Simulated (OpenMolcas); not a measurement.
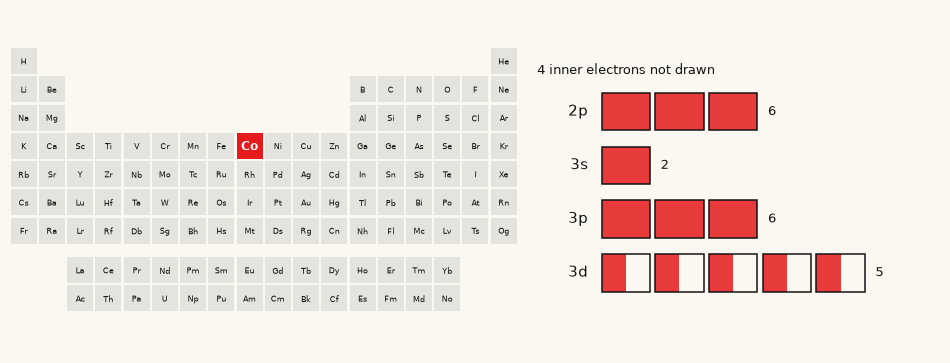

Left, the place of cobalt in the periodic table; right, the outer shells of the leading configuration of the lowest level: a box for each of the 2l + 1 orbitals, shaded by the share of the shell that is filled, with the electron count at the right.

## Co⁴⁺: multiconfigurational calculation (part 1 of 2)

System: Co⁴⁺, among 4 point charges of −0.98 e at 2.06 Å, square (D4h), whose field is part of the energies.
Method: state-averaged CASSCF, active space 5 electrons in the shell 3d, basis ANO-RCC-VTZP, DKH2 scalar Hamiltonian, spin-orbit coupling by RASSI with atomic mean-field integrals (OpenMolcas).

**Input**
```
&GATEWAY
Coord
1

Co 0.0 0.0 0.0
Basis=ANO-RCC-VTZP
Group=XYZ
NoMove
AngMom=0.0 0.0 0.0
AMFI
XField
2 Angstrom 0
2.060000 0.000000 0.000000 -0.980000
0.000000 2.060000 0.000000 -0.980000
&SEWARD
&RASSCF
FileOrb=start.orb
Symmetry=1
Spin=6
nActEl=5 0 0
Inactive=3 6
Ras2=5 0
CIRoot=1 1 1
SDav=1
CIMx=300
Iter=120 100
PrWF=0.3
OrbListing=Nothing
MaxOrb=0
>>> COPY $Project.JobIph JOB001
&RASSCF
FileOrb=start.orb
Symmetry=1
Spin=4
nActEl=5 0 0
Inactive=3 6
Ras2=5 0
CIRoot=24 24 1
SDav=24
CIMx=300
Iter=120 100
PrWF=0.3
OrbListing=Nothing
MaxOrb=0
>>> COPY $Project.JobIph JOB002
&RASSCF
FileOrb=start.orb
Symmetry=1
Spin=2
nActEl=5 0 0
Inactive=3 6
Ras2=5 0
CIRoot=75 75 1
SDav=75
CIMx=300
Iter=120 100
PrWF=0.3
OrbListing=Nothing
MaxOrb=0
>>> COPY $Project.JobIph JOB003
&RASSI
NrOfJobIphs=3 1 24 75
1
1 2 3 4 5 6 7 8 9 10 11 12 13 14 15 16 17 18 19 20 21 22 23 24
1 2 3 4 5 6 7 8 9 10 11 12 13 14 15 16 17 18 19 20 21 22 23 24 25 26 27
28 29 30 31 32 33 34 35 36 37 38 39 40 41 42 43 44 45 46 47 48 49 50 51
52 53 54 55 56 57 58 59 60 61 62 63 64 65 66 67 68 69 70 71 72 73 74 75
IphNames
JOB001
JOB002
JOB003
EJob
SpinOrbit
DIPRint=1.0
SOCoupling=1000.0
Subsets=2
Property=9
'ANGMOM' 1 'ANGMOM' 2 'ANGMOM' 3 'MLTPL  1' 1 'MLTPL  1' 2 'MLTPL  1' 3
'AMFI' 1 'AMFI' 2 'AMFI' 3
SOProperty=3
'ANGMOM' 1 'ANGMOM' 2 'ANGMOM' 3
```

The file start.orb holds starting orbitals from an earlier step. A driver script formed the levels outside the program, from RASSI's spin-orbit matrix and the active-space energies, averaged over the components of each term or state.

Launched with:
```bash
OMP_NUM_THREADS=1 MOLCAS_MEM=1689 MOLCAS_PROJECT=a pymolcas a.inp > a.log  # once for each step of the input, in one work folder
```

**Log (extracts)**
```
--- SEWARD ---
Basis set label: CO.ANO-RCC...6S5P3D2F1G.

      Electronic valence basis set:
      ------------------
      Associated Effective Charge  27.000000 au
      Associated Actual Charge     27.000000 au
      Nuclear Model: Point charge

      Shell  nPrim  nBasis  Cartesian Spherical Contaminant
         s      21       6        X
         p      15       5        X
         d      10       3                 X
         f       6       2                 X
         g       4       1                 X
                  Relativistic Douglas-Kroll-Hess integrals:
                    - DKH order of Hamiltonian: 2
                    - DKH order of Properties : 0
                  Atomic mean-field integrals
--- RASSCF ---
Wave function specifications:
      -----------------------------

      Number of closed shell electrons          18
      Number of electrons in active shells       5
      Max number of holes in RAS1 space          0
      Max nr of electrons in RAS3 space          0
      Number of inactive orbitals                9
      Number of active orbitals                  5
      Number of secondary orbitals              45
      Spin quantum number                      2.5
      State symmetry                             1
Orbital specifications:
      -----------------------

      Symmetry species                           1   2
                                                ag  au
      Frozen orbitals                            0   0
      Inactive orbitals                          3   6
      Active orbitals                            5   0
      RAS1 orbitals                              0   0
      RAS2 orbitals                              5   0
      RAS3 orbitals                              0   0
      Secondary orbitals                        22  23
      Deleted orbitals                           0   0
      Number of basis functions                 30  29
      Number of CSFs                             1
      Number of root(s) required                 1
      Iter CI   SX   CI       RASSCF       Energy    max ROT     max BLB   max BLB  Level Ln srch  Step   QN
          iter iter root      energy       change     param      element    value   shift minimum  type update
 Nr of preliminary CI iterations:   1
      Total energies have been shifted. Add                -1000.00 au
        1   1    8    1  -391.29170182    0.00E+00   2.21E-01*   5  11 2 -7.25E-01*  0.00   0.00    SX    NO
        2   1    9    1  -392.03055781   -7.39E-01* -2.66E-02    6  12 2  3.45E-01*  0.00   0.00    SX    NO
        3   1    8    1  -392.06296336   -3.24E-02* -2.63E-02    5  11 2 -7.28E-02*  0.00   0.00    SX    NO
        4   1    8    1  -392.06792383   -4.96E-03* -1.33E-02    6  12 2  5.16E-02*  0.00   0.00    SX    NO
        5   1    8    1  -392.06921212   -1.29E-03* -4.79E-03    5  11 2 -2.62E-02*  0.00   0.65    QN   YES
        6   1    6    1  -392.06976898   -5.57E-04* -1.52E-04    5  11 2 -5.23E-04*  0.00   1.03    QN   YES
        7   1    5    1  -392.06976952   -5.38E-07*  1.72E-05    6  12 2  3.44E-05   0.00   0.99    QN   YES
        8   1    4    1  -392.06976952   -2.34E-09   3.87E-06    6  19 1 -7.32E-06   0.00   0.82    QN   YES
      Convergence after  8 iterations
        9   1    4    1  -392.06976952   -1.70E-10   3.87E-06    6  12 2  5.82E-07   0.00   0.82    QN   YES
      Natural orbitals and occupation numbers for root  1
      sym 1:   1.000000   1.000000   1.000000   1.000000   1.000000
::    RASSCF root number  1 Total energy:  -1392.06976952
--- RASSCF ---
Wave function specifications:
      -----------------------------

      Number of closed shell electrons          18
      Number of electrons in active shells       5
      Max number of holes in RAS1 space          0
      Max nr of electrons in RAS3 space          0
      Number of inactive orbitals                9
      Number of active orbitals                  5
      Number of secondary orbitals              45
      Spin quantum number                      1.5
      State symmetry                             1
Orbital specifications:
      -----------------------

      Symmetry species                           1   2
                                                ag  au
      Frozen orbitals                            0   0
      Inactive orbitals                          3   6
      Active orbitals                            5   0
      RAS1 orbitals                              0   0
      RAS2 orbitals                              5   0
      RAS3 orbitals                              0   0
      Secondary orbitals                        22  23
      Deleted orbitals                           0   0
      Number of basis functions                 30  29
      Number of CSFs                            24
      Number of root(s) required                24
      Iter CI   SX   CI       RASSCF       Energy    max ROT     max BLB   max BLB  Level Ln srch  Step   QN
          iter iter root      energy       change     param      element    value   shift minimum  type update
 Nr of preliminary CI iterations:   1
      Total energies have been shifted. Add                -1000.00 au
        1   1    7    0  -391.82311046    0.00E+00   1.34E-02    8  16 1 -2.60E-02*  0.00   0.00    SX    NO
        2   1    8    0  -391.82434642   -1.24E-03* -4.86E-03    6  10 2 -2.23E-02*  0.00   0.00    SX    NO
        3   1    7    0  -391.82454070   -1.94E-04* -2.93E-03    6  10 2  9.65E-03*  0.00   0.00    SX    NO
        4   1    7    0  -391.82459581   -5.51E-05* -1.57E-03    5  11 2 -5.57E-03*  0.00   0.00    SX    NO
        5   1    7    0  -391.82461235   -1.65E-05* -5.56E-04    5  11 2  3.01E-03*  0.00   0.65    QN   YES
        6   1    4    0  -391.82461939   -7.04E-06* -1.15E-06    6  10 2  4.61E-06   0.00   1.00    QN   YES
        7   1    2    0  -391.82461939   -2.59E-11  -5.98E-08    4   9 2  1.91E-07   0.00   1.01    QN   YES
      Convergence after  7 iterations
        8   1    2    0  -391.82461939   -1.14E-12  -5.98E-08    4  15 2 -4.86E-08   0.00   1.01    QN   YES
      Natural orbitals and occupation numbers for root  1
      sym 1:   0.834820   1.165158   1.001132   1.057119   0.941771
      Natural orbitals and occupation numbers for root  2
      sym 1:   1.165158   0.941771   1.001132   1.057119   0.834820
      Natural orbitals and occupation numbers for root  3
      sym 1:   1.000000   1.000000   1.130501   1.000000   0.869499
::    RASSCF root number  1 Total energy:  -1391.87759022
::    RASSCF root number  2 Total energy:  -1391.87759022
::    RASSCF root number  3 Total energy:  -1391.87750322
::    RASSCF root number  4 Total energy:  -1391.87723386
::    RASSCF root number  5 Total energy:  -1391.87690654
::    RASSCF root number  6 Total energy:  -1391.87690654
::    RASSCF root number  7 Total energy:  -1391.87667318
::    RASSCF root number  8 Total energy:  -1391.87579909
::    RASSCF root number  9 Total energy:  -1391.87534663
::    RASSCF root number 10 Total energy:  -1391.85029071
::    RASSCF root number 11 Total energy:  -1391.85029071
::    RASSCF root number 12 Total energy:  -1391.84508352
::    RASSCF root number 13 Total energy:  -1391.83235344
::    RASSCF root number 14 Total energy:  -1391.83185644
::    RASSCF root number 15 Total energy:  -1391.82839579
::    RASSCF root number 16 Total energy:  -1391.82604371
::    RASSCF root number 17 Total energy:  -1391.82604371
::    RASSCF root number 18 Total energy:  -1391.74625367
::    RASSCF root number 19 Total energy:  -1391.74509640
::    RASSCF root number 20 Total energy:  -1391.74509640
::    RASSCF root number 21 Total energy:  -1391.74377108
::    RASSCF root number 22 Total energy:  -1391.74346875
::    RASSCF root number 23 Total energy:  -1391.74346875
::    RASSCF root number 24 Total energy:  -1391.74180274
--- RASSCF ---
Wave function specifications:
      -----------------------------

      Number of closed shell electrons          18
      Number of electrons in active shells       5
      Max number of holes in RAS1 space          0
      Max nr of electrons in RAS3 space          0
      Number of inactive orbitals                9
      Number of active orbitals                  5
      Number of secondary orbitals              45
      Spin quantum number                      0.5
      State symmetry                             1
Orbital specifications:
      -----------------------

      Symmetry species                           1   2
                                                ag  au
      Frozen orbitals                            0   0
      Inactive orbitals                          3   6
      Active orbitals                            5   0
      RAS1 orbitals                              0   0
      RAS2 orbitals                              5   0
      RAS3 orbitals                              0   0
      Secondary orbitals                        22  23
      Deleted orbitals                           0   0
      Number of basis functions                 30  29
      Number of CSFs                            75
      Number of root(s) required                75
      Iter CI   SX   CI       RASSCF       Energy    max ROT     max BLB   max BLB  Level Ln srch  Step   QN
          iter iter root      energy       change     param      element    value   shift minimum  type update
 Nr of preliminary CI iterations:   1
      Total energies have been shifted. Add                -1000.00 au
        1   1    6    0  -391.67843725    0.00E+00  -7.68E-03    6  14 1 -1.49E-02*  0.00   0.00    SX    NO
        2   1    7    0  -391.67888529   -4.48E-04* -2.80E-03    6  10 2 -1.35E-02*  0.00   0.00    SX    NO
        3   1    7    0  -391.67895538   -7.01E-05* -1.69E-03    6  10 2  5.82E-03*  0.00   0.00    SX    NO
        4   1    7    0  -391.67897541   -2.00E-05* -9.06E-04    5  11 2 -3.37E-03*  0.00   0.00    SX    NO
        5   1    7    0  -391.67898143   -6.02E-06* -3.22E-04    5  11 2  1.83E-03*  0.00   0.65    QN   YES
        6   1    3    0  -391.67898400   -2.58E-06*  5.13E-07    6  14 1 -1.41E-06   0.00   1.00    QN   YES
        7   1    2    0  -391.67898400   -5.00E-12  -2.64E-08    4  12 2 -1.55E-07   0.00   1.04    QN   YES
      Convergence after  7 iterations
        8   1    2    0  -391.67898400    2.27E-13  -2.64E-08    4  15 2 -4.26E-08   0.00   1.04    QN   YES
      Natural orbitals and occupation numbers for root  1
      sym 1:   1.111724   1.111724   0.818225   1.029836   0.928492
      Natural orbitals and occupation numbers for root  2
      sym 1:   1.033566   1.146103   1.011568   0.971785   0.836979
      Natural orbitals and occupation numbers for root  3
      sym 1:   1.146103   1.033566   0.836979   0.971785   1.011568
::    RASSCF root number  1 Total energy:  -1391.79511775
::    RASSCF root number  2 Total energy:  -1391.79501698
::    RASSCF root number  3 Total energy:  -1391.79501698
::    RASSCF root number  4 Total energy:  -1391.79485571
::    RASSCF root number  5 Total energy:  -1391.79475145
::    RASSCF root number  6 Total energy:  -1391.79473867
::    RASSCF root number  7 Total energy:  -1391.79473867
::    RASSCF root number  8 Total energy:  -1391.79471151
::    RASSCF root number  9 Total energy:  -1391.79447946
::    RASSCF root number 10 Total energy:  -1391.79426505
::    RASSCF root number 11 Total energy:  -1391.79426505
::    RASSCF root number 12 Total energy:  -1391.79418747
::    RASSCF root number 13 Total energy:  -1391.79417482
::    RASSCF root number 14 Total energy:  -1391.76098771
::    RASSCF root number 15 Total energy:  -1391.75841227
::    RASSCF root number 16 Total energy:  -1391.75841227
::    RASSCF root number 17 Total energy:  -1391.75819186
::    RASSCF root number 18 Total energy:  -1391.75746930
::    RASSCF root number 19 Total energy:  -1391.75237572
::    RASSCF root number 20 Total energy:  -1391.75225733
::    RASSCF root number 21 Total energy:  -1391.75225733
::    RASSCF root number 22 Total energy:  -1391.75108987
::    RASSCF root number 23 Total energy:  -1391.75108987
::    RASSCF root number 24 Total energy:  -1391.74969576
::    RASSCF root number 25 Total energy:  -1391.74669458
::    RASSCF root number 26 Total energy:  -1391.73752477
::    RASSCF root number 27 Total energy:  -1391.73752477
::    RASSCF root number 28 Total energy:  -1391.73735659
::    RASSCF root number 29 Total energy:  -1391.73722879
::    RASSCF root number 30 Total energy:  -1391.73696951
```

(Continued in part 2.) Outcome of the run: converged.

The OpenMolcas run behind this needed 26 s of wall time on one thread of Arm Neoverse V1. The host was shared, so the time is rough.
